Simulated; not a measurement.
Run report: Ga4N4Cl, geometry relaxation (part 1 of 3)

System: Ga4N4Cl (slab, 9 atoms in the cell).
Method: DFT PBE, scalar-relativistic, plane waves, PAW, PAW set soft_1, spin-polarised.

The structure derives from an entry of the Crystallography Open Database. The input holds or restrains some coordinates. Forces given for the steps count only the free coordinates. Figures and captions count atoms from 1; the log counts them from 0 in places.

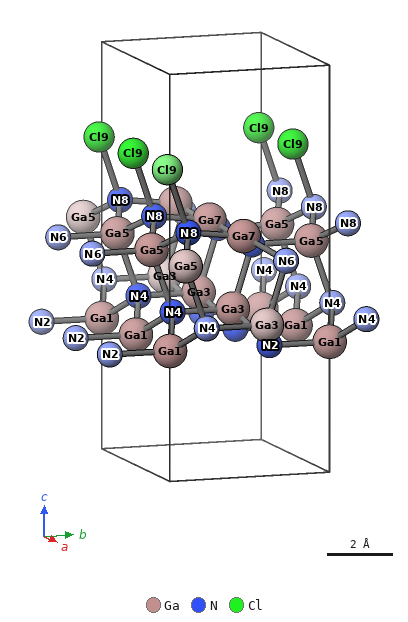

**Figure 1.** The input geometry (ball-and-stick view of the 2 × 1 repeat of the cell, with the vacuum cut short, seen slightly off an axis; neighbours outside the cell are drawn fainter; atoms are numbered from 1 in the order of the input). An atom can appear more than once, as a periodic image.

Summary

| quantity | value |
| --- | --- |
| outcome | converged under the restraints of the input |
| electrons treated | 79 |
| free energy | −17746.9846 eV |
| work function, top face | 6.83 eV |
| work function, bottom face | 4.36 eV |
| Fermi energy | −0.371 eV |
| gap on the k-point mesh | 0.18 eV |
| net moment of the cell | 1.00 μB |
| integrated absolute moment | 1.05 μB |
| final volume | 323.89 Å³ |
| work function (upper face) | 6.83 eV |
| largest force (length of the vector) at the end, held atoms and coordinates included | 2.438 eV/Å |
| hardware | 4 threads of Arm Neoverse V1, 24 GiB of memory available, shared host |
| wall time | 94 s (CPU time 6.2 min) |
| peak memory | 0.99 GiB |

Remarks

The program warns: the exchange-correlation potential is rough where the density is thin.

The input
```yaml
crystal:
  lattice:
    - [3.2186527257, 0.0, 0.0]
    - [0.0, 5.2434880734, 0.0]
    - [0.0, 0.0, 19.19107783]
  atoms:
    - { symbol: Ga, position: [0.0, 0.0008659249, 0.2084301901] }
    - { symbol: "N", position: [0.0, 0.6241340751, 0.2084301901] }
    - { symbol: Ga, position: [0.5, 0.5008659249, 0.2568456578] }
    - { symbol: "N", position: [0.5, 0.1241340751, 0.2568456578] }
    - { symbol: Ga, position: [0.5, 0.9918618155, 0.3610150163] }
    - { symbol: "N", position: [0.5, 0.6214454683, 0.3602829984] }
    - { symbol: Ga, position: [0.0, 0.4623164214, 0.3897090821] }
    - { symbol: "N", position: [0.0, 0.115521964, 0.4007632035] }
    - { symbol: Cl, position: [0.1666666667, 0.9488552974, 0.5108514637], spin: 1.0 }
basis:
  ecutwfc: 420
kpoints:
  mp_grid: { grid: [8, 5, 1] }
hamiltonian:
  xc: pbe
  pseudopotentials: { kind: paw, paw: { folder: soft_1 } }
scf:
  occupations: { method: gaussian, width: 0.05 }
output:
  forces: true
  eigenvalues: true
  populations: true
  write_density: true
  write_potential: true
  elf: true
  volumetric_format: npy
magnetization:
  spin_polarized: true
relax:
  adjacent_minimum: "off"
  f_tol: 0.025
  max_steps: 16
  constraints: [{ sites: [0, 1, 2, 3, 4, 5, 6, 7] }, { sites: [8], fix: xy }]
efield:
  axis: 3
  dipole_correction: true
  ramp_width: 0.04
```

Run as:
```bash
dft run input.yaml --threads 4 --pin off --max-ram 12288MiB --backend cpu --events-out ev --progress --plain --runs-dir out
```

What the program printed
```
Engine: dft, aarch64-unknown-linux-gnu
Pseudopotentials: kind: paw
Pseudopotential: Ga, paw, valence charge 13, recommended cutoff 420 eV (normal), [file]
Pseudopotential: N, paw, valence charge 5, recommended cutoff 420 eV (normal), [file]
Pseudopotential: Cl, paw, valence charge 7, recommended cutoff 420 eV (normal), [file]
Functional definition: PBE
  parameter kappa = 0.804
  parameter beta = 0.06672455060314922
  exchange = pbe_x(kappa = kappa, mu = beta*pi^2/3)
  correlation = pbe_c(beta = beta)
Crystal: 9 atoms, lattice volume = 323.887 Å³
Basis set: ecut = 420 eV, 6387 PW (Γ), exchange–correlation on 48×72×270 points (8 copies of the dense FFT grid, shifted against one another)
Bands: 49, of which v1, the nominal top of the filled ones, is band 40 counted from 1 (39 counted from 0)
Symmetry: 1 space group operations
k-points: 21 of 40 (time reversal used)
Non-local potential: Ga, projectors of the file, l = 0: 2, l = 1: 2, l = 2: 3, l = 3: 1
Non-local potential: N, projectors of the file, l = 0: 2, l = 1: 2, l = 2: 1
Non-local potential: Cl, projectors of the file, l = 0: 2, l = 1: 2, l = 2: 1
PAW form: soft (Blöchl's): semilocal exchange-correlation on the pseudo side does not see the compensation charge
PAW one-centre angular grid: Ga, 590 points (default); XC on 64 Gauss nodes
PAW one-centre angular grid: N, 110 points (default); XC on 64 Gauss nodes
PAW one-centre angular grid: Cl, 110 points (default); XC on 64 Gauss nodes
Initial density: superposition of atomic densities (neutral atoms: chi_scale 0, normalization atom)
Starting moments: Σ|m| = 1 μB on 1 of 9 sites
Initial wavefunctions: pseudopotential atomic-orbital guess
Functional: x = pbe(κ = 0.804, μ = 0.2195149727645171), c = pbe(β = 0.06672455060314922)
SCF iter   1: F=—  HF=-17755.635719 eV  |F-HF|=—  |Δ(HF+E_count)|=         —  Δρ=4.60e-2 (↑4.60e-2 ↓4.49e-2)  dr2=3.39e1  dr2_m=1.06e-1  M=1.000 μB ∫|m|=1.022 μB  β_m=0.30  ethr=3.10e-3  p=0.000 e·Å  D=1.38e-6 V/Å  ΔV_dip=-0.00 eV  dr2_dipole=3.26e-2  V_vac-E_F(+/−)=7.58/7.58 eV  ⟨swp⟩=6.8  Hψ=8936  notcnv=0  defer=11
efield: sawtooth ramp at fractional position 0.8396 (placed from the atoms, in the widest stretch of the axis that holds none; the zero of the levels goes with the place), width 0.0400; the density the first Hamiltonian is built on has a dipole p = 0.000 e·Å; the dipole correction subtracts the counter field D = 1.38e-6 V/Å, which shifts the + side's vacuum level by -0.00 eV against the − side's; the planar-averaged density in the ramp window peaks in size at 5.1e-6 e/Å³
preconditioner: auto → Resta (q_TF=auto, 2.157 Å⁻¹)  ε∞=2.6  [insulator: Δε(μ)=0.309 eV  Ē_g=14.719 eV  σ=0.050 eV  W_gap=1.00  n_scr=44 (ndim 8)  ℏωp=18.3 eV  f_vac=0.564  D(μ)=0.00/eV (n_scr^D=0)  ε∞_Penn≈2.6  vacuum switching on, ρ_ref=1.6e-2 e/Å³]
spin=Collinear: Resta preconditioning applied to the charge; magnetization (m = ρ↑ − ρ↓) channel mixes plain (no charge-response kernel on spin).
SCF iter   2: F=—  HF=-17747.719163 eV  |F-HF|=—  |Δ(HF+E_count)|=    7.92e0  Δρ=1.90e-2 (↑1.74e-2 ↓1.90e-2)  dr2=3.86e0  dr2_m=1.42e-1  M=1.000 μB ∫|m|=1.023 μB  β_m=0.30  ethr=3.10e-3  p=-0.069 e·Å  D=-3.85e-2 V/Å  ΔV_dip=0.74 eV  dr2_dipole=1.04e-1  V_vac-E_F(+/−)=6.91/6.17 eV  ⟨swp⟩=3.2  Hψ=4617  notcnv=0  defer=132  κ⁻¹=1.0e0(r=1)
SCF iter   3: F=—  HF=-17747.001251 eV  |F-HF|=—  |Δ(HF+E_count)|=   7.18e-1  Δρ=1.14e-2 (↑1.01e-2 ↓1.14e-2)  dr2=7.71e-1  dr2_m=4.84e-2  M=1.000 μB ∫|m|=1.025 μB  β_m=0.30  ethr=3.10e-3  p=-0.198 e·Å  D=-1.11e-1 V/Å  ΔV_dip=2.12 eV  dr2_dipole=1.90e-2  V_vac-E_F(+/−)=6.94/4.82 eV  ⟨swp⟩=2.8  Hψ=3146  notcnv=0  defer=142  κ⁻¹=5.9e-2(r=2)
SCF iter   4: F=—  HF=-17746.963120 eV  |F-HF|=—  |Δ(HF+E_count)|=   3.81e-2  Δρ=8.17e-3 (↑6.96e-3 ↓8.17e-3)  dr2=3.13e-1  dr2_m=3.66e-2  M=1.000 μB ∫|m|=1.028 μB  β_m=0.30  ethr=9.76e-4  p=-0.174 e·Å  D=-9.70e-2 V/Å  ΔV_dip=1.86 eV  dr2_dipole=9.36e-3  V_vac-E_F(+/−)=6.79/4.93 eV  ⟨swp⟩=2.2  Hψ=2240  notcnv=0  defer=142  κ⁻¹=1.0e-2(r=3)
SCF iter   5: F=—  HF=-17746.958775 eV  |F-HF|=—  |Δ(HF+E_count)|=   4.35e-3  Δρ=3.32e-3 (↑3.08e-3 ↓3.32e-3)  dr2=4.39e-2  dr2_m=1.55e-2  M=1.000 μB ∫|m|=1.032 μB  β_m=1.00  ethr=3.96e-4  p=-0.213 e·Å  D=-1.19e-1 V/Å  ΔV_dip=2.28 eV  dr2_dipole=1.97e-3  V_vac-E_F(+/−)=6.80/4.52 eV  ⟨swp⟩=3.1  Hψ=3409  notcnv=0  defer=145  κ⁻¹=2.8e-3(r=4)
SCF iter   6: F=—  HF=-17746.977632 eV  |F-HF|=—  |Δ(HF+E_count)|=   1.89e-2  Δρ=1.10e-3 (↑1.01e-3 ↓1.10e-3)  dr2=8.68e-3  dr2_m=1.63e-3  M=1.000 μB ∫|m|=1.042 μB  β_m=0.30  ethr=5.55e-5  p=-0.210 e·Å  D=-1.18e-1 V/Å  ΔV_dip=2.26 eV  dr2_dipole=1.94e-3  V_vac-E_F(+/−)=6.75/4.49 eV  ⟨swp⟩=2.0  Hψ=3370  notcnv=0  defer=145  κ⁻¹=2.4e-4(r=5)
SCF iter   7: F=—  HF=-17746.979694 eV  |F-HF|=—  |Δ(HF+E_count)|=   2.06e-3  Δρ=6.78e-4 (↑6.78e-4 ↓4.89e-4)  dr2=1.64e-3  dr2_m=6.54e-4  M=1.000 μB ∫|m|=1.043 μB  β_m=1.00  ethr=1.10e-5  p=-0.224 e·Å  D=-1.25e-1 V/Å  ΔV_dip=2.40 eV  dr2_dipole=1.96e-4  V_vac-E_F(+/−)=6.77/4.38 eV  ⟨swp⟩=2.1  Hψ=3083  notcnv=0  defer=145  κ⁻¹=1.7e-5(r=6)
SCF iter   8: F=—  HF=-17746.980827 eV  |F-HF|=—  |Δ(HF+E_count)|=   1.13e-3  Δρ=3.31e-4 (↑2.44e-4 ↓3.31e-4)  dr2=1.10e-3  dr2_m=1.55e-4  M=1.000 μB ∫|m|=1.046 μB  β_m=0.30  ethr=2.08e-6  p=-0.220 e·Å  D=-1.23e-1 V/Å  ΔV_dip=2.36 eV  dr2_dipole=3.39e-4  V_vac-E_F(+/−)=6.76/4.39 eV  ⟨swp⟩=2.1  Hψ=3852  notcnv=0  defer=142  κ⁻¹=3.2e-6(r=7)
SCF iter   9: F=—  HF=-17746.981064 eV  |F-HF|=—  |Δ(HF+E_count)|=   2.37e-4  Δρ=1.40e-4 (↑1.40e-4 ↓1.31e-4)  dr2=4.95e-5  dr2_m=4.16e-5  M=1.000 μB ∫|m|=1.046 μB  β_m=1.00  ethr=1.40e-6  p=-0.224 e·Å  D=-1.25e-1 V/Å  ΔV_dip=2.40 eV  dr2_dipole=1.19e-6  V_vac-E_F(+/−)=6.76/4.36 eV  ⟨swp⟩=2.0  Hψ=2169  notcnv=0  defer=142  κ⁻¹=1.4e-6(r=8)
SCF iter  10: F=—  HF=-17746.981189 eV  |F-HF|=—  |Δ(HF+E_count)|=   1.25e-4  Δρ=6.72e-5 (↑5.81e-5 ↓6.72e-5)  dr2=1.57e-5  dr2_m=5.45e-6  M=1.000 μB ∫|m|=1.047 μB  β_m=0.30  ethr=1.98e-8  p=-0.224 e·Å  D=-1.25e-1 V/Å  ΔV_dip=2.40 eV  dr2_dipole=2.58e-7  V_vac-E_F(+/−)=6.76/4.36 eV  ⟨swp⟩=25.5  Hψ=25636  notcnv=0  κ⁻¹=2.3e-6(r=8)
SCF iter  11: F=—  HF=-17746.981269 eV  |F-HF|=—  |Δ(HF+E_count)|=   7.96e-5  Δρ=3.76e-5 (↑3.76e-5 ↓3.55e-5)  dr2=1.72e-6  dr2_m=3.50e-6  M=1.000 μB ∫|m|=1.047 μB  β_m=1.20  ethr=1.98e-8  p=-0.224 e·Å  D=-1.25e-1 V/Å  ΔV_dip=2.40 eV  dr2_dipole=1.83e-7  V_vac-E_F(+/−)=6.76/4.36 eV  ⟨swp⟩=15.0  Hψ=20629  notcnv=0
Mixer restart at iter 11: flushing history
spin-set hold released at iteration 11 (site moments contracting): the magnetisation degrees of freedom join the quasi-Newton model from the next iteration; the mixer history was flushed
SCF iter  12: F=—  HF=-17746.981300 eV  |F-HF|=—  |Δ(HF+E_count)|=   3.10e-5  Δρ=1.67e-5 (↑1.18e-5 ↓1.67e-5)  dr2=1.77e-6  dr2_m=3.29e-7  M=1.000 μB ∫|m|=1.048 μB  β_m=1.20  ethr=2.17e-9  p=-0.224 e·Å  D=-1.25e-1 V/Å  ΔV_dip=2.40 eV  dr2_dipole=3.02e-7  V_vac-E_F(+/−)=6.76/4.36 eV  ⟨swp⟩=14.0  Hψ=18761  notcnv=0  κ⁻¹=1.0e0(r=1)
density mixer auto → broyden: gapped, with many states about μ (density of states about μ 0.38 of a free-electron gas's, 44 screened modes)
SCF iter  13: F=—  HF=-17746.981321 eV  |F-HF|=—  |Δ(HF+E_count)|=   2.08e-5  Δρ=8.64e-6 (↑7.56e-6 ↓8.64e-6)  dr2=5.89e-7  dr2_m=3.70e-8  M=1.000 μB ∫|m|=1.048 μB  β_m=1.20  ethr=2.17e-9  p=-0.224 e·Å  D=-1.25e-1 V/Å  ΔV_dip=2.40 eV  dr2_dipole=4.89e-10  V_vac-E_F(+/−)=6.76/4.36 eV  ⟨swp⟩=12.5  Hψ=17973  notcnv=0  κ⁻¹=4.6e-1(r=2)
SCF iter  14: F=-17746.981344 eV  HF=-17746.981334 eV  |F-HF|=1.07e-5  |Δ(HF+E_count)|=   1.32e-5  Δρ=5.87e-6 (↑5.87e-6 ↓5.68e-6)  dr2=3.04e-7  dr2_m=1.72e-8  M=1.000 μB ∫|m|=1.048 μB  ethr=7.45e-10  p=-0.224 e·Å  D=-1.25e-1 V/Å  ΔV_dip=2.40 eV  dr2_dipole=1.64e-8  V_vac-E_F(+/−)=6.76/4.36 eV  ⟨swp⟩=12.5  Hψ=17886  notcnv=0
SCF 1 converged in 14 iterations: F = -17746.981344 eV  dr2 = 3.04e-7
  greatest PAW one-centre occupation: 0.996 electrons in one spin orbital (limit 2), on the Ga atom at site 2 (counted from 0), in its partial waves of l = 2
relax step   1: F+E_penalty+E_count = -17746.98134446 eV  Δ(F+E_penalty+E_count) = +0.000e0 eV  max|allowed force component| = 1.213e-1 eV/Å  Δτ_max = 0.0000 Å  (14 SCF iters, dr2 threshold 1.56e-5 eV, accepted)
Initial density: handed on by an earlier stage of this run
Starting moments: Σ|m| = 1 μB on 1 of 9 sites; this step starts from the density that it was given
Initial wavefunctions: those handed on with the density
iter 1 solved again at ethr=2.02e-6 eV; its pass at ethr=3.10e-3 eV (dr2=1.60e-3 eV) is discarded
SCF iter   1: F=—  HF=-17746.983521 eV  |F-HF|=—  |Δ(HF+E_count)|=         —  Δρ=8.60e-4 (↑2.19e-4 ↓8.60e-4)  dr2=1.65e-3  dr2_m=5.94e-4  M=1.000 μB ∫|m|=1.049 μB  β_m=1.20  ethr=2.02e-6  p=-0.224 e·Å  D=-1.25e-1 V/Å  ΔV_dip=2.40 eV  dr2_dipole=1.53e-4  V_vac-E_F(+/−)=6.77/4.37 eV  ⟨swp⟩=2.5  Hψ=5646  notcnv=0  defer=132
efield: sawtooth ramp at fractional position 0.8396 (handed on by an earlier solve), width 0.0400; the density the first Hamiltonian is built on has a dipole p = -0.224 e·Å; the dipole correction subtracts the counter field D = -1.25e-1 V/Å, which shifts the + side's vacuum level by +2.40 eV against the − side's; the planar-averaged density in the ramp window peaks in size at 5.3e-6 e/Å³
preconditioner: auto → Resta (q_TF=auto, 2.157 Å⁻¹)  ε∞=2.5  [insulator: Δε(μ)=0.192 eV  Ē_g=14.876 eV  σ=0.050 eV  W_gap=0.99  n_scr=44 (ndim 8)  ℏωp=18.3 eV  f_vac=0.580  D(μ)=0.03/eV (n_scr^D=0)  ε∞_Penn≈2.5  vacuum switching on, ρ_ref=1.6e-2 e/Å³]
spin=Collinear: Resta preconditioning applied to the charge; magnetization (m = ρ↑ − ρ↓) channel mixes plain (no charge-response kernel on spin).
SCF iter   2: F=—  HF=-17746.984061 eV  |F-HF|=—  |Δ(HF+E_count)|=   5.39e-4  Δρ=3.31e-4 (↑2.79e-4 ↓3.31e-4)  dr2=7.64e-4  dr2_m=9.41e-6  M=1.000 μB ∫|m|=1.048 μB  β_m=1.20  ethr=2.02e-6  p=-0.227 e·Å  D=-1.27e-1 V/Å  ΔV_dip=2.44 eV  dr2_dipole=3.09e-5  V_vac-E_F(+/−)=6.79/4.35 eV  ⟨swp⟩=2.5  Hψ=2765  notcnv=0  defer=132  κ⁻¹=1.0e0(r=1)
density mixer auto → broyden: gapped, with many states about μ (density of states about μ 0.38 of a free-electron gas's, 44 screened modes)
SCF iter   3: F=—  HF=-17746.984016 eV  |F-HF|=—  |Δ(HF+E_count)|=   4.50e-5  Δρ=2.03e-4 (↑2.02e-4 ↓2.03e-4)  dr2=2.91e-4  dr2_m=2.92e-6  M=1.000 μB ∫|m|=1.048 μB  β_m=1.20  ethr=9.67e-7  p=-0.226 e·Å  D=-1.26e-1 V/Å  ΔV_dip=2.42 eV  dr2_dipole=1.99e-5  V_vac-E_F(+/−)=6.79/4.36 eV  ⟨swp⟩=1.5  Hψ=2014  notcnv=0  defer=132  κ⁻¹=1.8e-1(r=2)
SCF iter   4: F=—  HF=-17746.983956 eV  |F-HF|=—  |Δ(HF+E_count)|=   5.92e-5  Δρ=9.75e-5 (↑9.75e-5 ↓8.86e-5)  dr2=5.65e-5  dr2_m=9.69e-7  M=1.000 μB ∫|m|=1.048 μB  β_m=1.20  ethr=3.69e-7  p=-0.227 e·Å  D=-1.27e-1 V/Å  ΔV_dip=2.44 eV  dr2_dipole=5.20e-7  V_vac-E_F(+/−)=6.79/4.36 eV  ⟨swp⟩=2.0  Hψ=2368  notcnv=0  defer=132  κ⁻¹=3.8e-2(r=3)
SCF iter   5: F=—  HF=-17746.983953 eV  |F-HF|=—  |Δ(HF+E_count)|=   3.67e-6  Δρ=3.83e-5 (↑3.81e-5 ↓3.83e-5)  dr2=1.25e-5  dr2_m=1.95e-7  M=1.000 μB ∫|m|=1.048 μB  β_m=1.20  ethr=7.15e-8  p=-0.228 e·Å  D=-1.27e-1 V/Å  ΔV_dip=2.44 eV  dr2_dipole=1.42e-7  V_vac-E_F(+/−)=6.80/4.36 eV  ⟨swp⟩=2.0  Hψ=2733  notcnv=0  defer=132  κ⁻¹=5.7e-3(r=4)
SCF iter   6: F=—  HF=-17746.983953 eV  |F-HF|=—  |Δ(HF+E_count)|=   2.97e-7  Δρ=2.16e-5 (↑2.02e-5 ↓2.16e-5)  dr2=4.17e-6  dr2_m=1.19e-8  M=1.000 μB ∫|m|=1.048 μB  β_m=1.20  ethr=1.58e-8  p=-0.228 e·Å  D=-1.27e-1 V/Å  ΔV_dip=2.44 eV  dr2_dipole=2.17e-9  V_vac-E_F(+/−)=6.80/4.36 eV  ⟨swp⟩=2.0  Hψ=2700  notcnv=0  defer=132  κ⁻¹=1.4e-3(r=5)
iter 7 did not close the SCF: its close was put off for a magnetic moment that had not settled (scf_convergence_deferred on its scf_iter line)
SCF iter   7: F=-17746.983953 eV  HF=-17746.983953 eV  |F-HF|=4.92e-8  |Δ(HF+E_count)|=   1.89e-7  Δρ=7.02e-6 (↑7.02e-6 ↓6.28e-6)  dr2=4.47e-7  dr2_m=2.56e-8  M=1.000 μB ∫|m|=1.048 μB  β_m=1.20  ethr=1.16e-9  p=-0.227 e·Å  D=-1.27e-1 V/Å  ΔV_dip=2.44 eV  dr2_dipole=5.67e-8  V_vac-E_F(+/−)=6.79/4.36 eV  ⟨swp⟩=16.6  Hψ=18929  notcnv=0  κ⁻¹=1.6e-4(r=6)
SCF iter   8: F=-17746.983953 eV  HF=-17746.983953 eV  |F-HF|=2.12e-8  |Δ(HF+E_count)|=   1.09e-7  Δρ=3.33e-6 (↑3.33e-6 ↓3.30e-6)  dr2=1.09e-7  dr2_m=4.26e-9  M=1.000 μB ∫|m|=1.048 μB  ethr=5.66e-10  p=-0.228 e·Å  D=-1.27e-1 V/Å  ΔV_dip=2.44 eV  dr2_dipole=6.04e-9  V_vac-E_F(+/−)=6.80/4.36 eV  ⟨swp⟩=8.9  Hψ=15477  notcnv=0
SCF 2 converged in 8 iterations: F = -17746.983953 eV  dr2 = 1.09e-7
relax step   2: F+E_penalty+E_count = -17746.98395332 eV  Δ(F+E_penalty+E_count) = -2.609e-3 eV  max|allowed force component| = 5.270e-2 eV/Å  Δτ_max = 0.0302 Å  (8 SCF iters, dr2 threshold 9.19e-7 eV, accepted)
```
